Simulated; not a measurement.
# AlPH (quartet): inputs that go wrong at distance P2–H3 = 4.785 Å

3 inputs are run for AlPH (quartet) as typed; the log has to tell whether the result can be used and what must change.

The runs use an electronic-structure code, Gaussian basis; the settings change from run to run.

12 further runs of the same task are left out: 10 that didn't finish, 2 set aside as unsound or not needed.

## Step 1: What is computed

The geometry derives from a PBE0/def2-TZVP stationary point (not a proven minimum). One bond is set to the value named and the two fragments are kept rigid.

3 atoms, charge 0, spin multiplicity 4.

Atoms are counted from 1 here; the program's logs count them from 0.

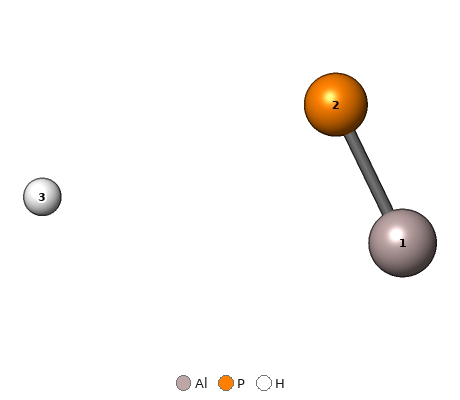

The structure; aluminium light grey, phosphorus orange, hydrogen white; atoms are numbered from 1 in the order of the file.

## Step 2: Attempt 1

in.yaml

```yaml
crystal:
  periodic: [false, false, false]
  atoms:
    - {symbol: Al, position_ang: [0.000000, -0.021461, 1.311465]}
    - {symbol: P, position_ang: [0.000000, -0.129948, -1.077754]}
    - {symbol: H, position_ang: [0.000000, 4.567777, -1.987482]}
basis:
  gaussian: {orbitals: 6-31G}
magnetization: {spin_polarized: false, initial_magnetization: 3}
correlation: {method: ccsd_t, frozen_orbitals: {Al: 20}}
```

Run with:

```console
> dft run in.yaml --threads 1 --pin off --events-out ev --progress --plain --max-ram 2393MiB
```

Standard output:

```text
Functional definition: HF
  name "HF"
  cite "Fock, Z. Phys. 61, 126 (1930) doi:10.1007/BF01340294"
  parent pbe
  exchange = exact_x
  correlation = 0
Error: "frozen_orbitals" has no count for P
```

It took 0.03 s on 1 thread of Arm Neoverse V2, shared host.

Diagnosis: The run was refused. The frozen-orbital counts are incomplete or too large. Fix: leave frozen_orbitals out, or give each element a count that its core has.

## Step 3: Attempt 2

in.yaml

```yaml
crystal:
  periodic: [false, false, false]
  atoms:
    - {symbol: Al, position_ang: [0.000000, -0.021461, 1.311465]}
    - {symbol: P, position_ang: [0.000000, -0.129948, -1.077754]}
    - {symbol: H, position_ang: [0.000000, 4.567777, -1.987482]}
basis:
  gaussian: {orbitals: 6-31G}
magnetization: {spin_polarized: false, initial_magnetization: 3}
correlation: {active_space: {window: {electrons: 5, orbitals: 5}, states: [{multiplicity: 4, weights: [1, 1]}], root: 2}}
scf: {lower_state_search: off}
```

Launched as before.

Standard output:

```text
Error: the active space averages no state 2, counted from zero
```

Run time: 0.03 s. Hardware: 1 thread of Arm Neoverse V2, shared host.

What is wrong: The run was refused. The root asked for lies beyond the states averaged. Fix: average more states or name a lower root.

## Step 4: Attempt 3

in.yaml

```yaml
crystal:
  periodic: [false, false, false]
  atoms:
    - {symbol: Al, position_ang: [0.000000, -0.021461, 1.311465]}
    - {symbol: P, position_ang: [0.000000, -0.129948, -1.077754]}
    - {symbol: H, position_ang: [0.000000, 4.567777, -1.987482]}
basis:
  gaussian: {orbitals: def2-SVPD}
magnetization: {spin_polarized: true, initial_magnetization: 3}
correlation: {method: bccd, electrons: valence}
accuracy: high
scf: {lower_state_search: off}
multiplicity: 3
```

Launched as before.

Standard output:

```text
Error: YAML parse error: error: line 13 column 1: unknown field `multiplicity`, expected one of crystal, accuracy, basis, kpoints, hamiltonian, magnetization, projection, total_charge, correlation, batch, efield, external_charges, scf, relax, neb, saddle, md, ramp, phonons, dielectric, real_time, elastic, magnetic_configurations, gw, evaluate, workflow, output, checkpoint, execution
  --> <input>:13:1
   |
11 | accuracy: high
12 | scf: {lower_state_search: off}
13 | multiplicity: 3
   | ^ unknown field `multiplicity`, expected one of crystal, accuracy, basis, kpoints, hamiltonian, magnetization, projection, total_charge, correlation, batch, efield, external_charges, scf, relax, neb, saddle, md, ramp, phonons, dielectric, real_time, elastic, magnetic_configurations, gw, evaluate, workflow, output, checkpoint, execution
```

Run time: 0.03 s. Hardware: 1 thread of Arm Neoverse V2, shared host.

Diagnosis: The run was refused. The input holds a key that the program doesn't read here. Cure: remove it or spell it as the reference does.

## Step 5: How the runs ended

| attempt | level | ended | cause | time |
| --- | --- | --- | --- | --- |
| 1 | CCSD(T) on ROHF/6-31G | refused | the frozen-orbital counts are incomplete or too large | 0.03 s |
| 2 | CASSCF(5,5)/6-31G | refused | the root asked for lies beyond the states averaged | 0.03 s |
| 3 | BCCD on UHF/def2-SVPD | refused | the input holds a key that the program doesn't read here | 0.03 s |

3 refused.
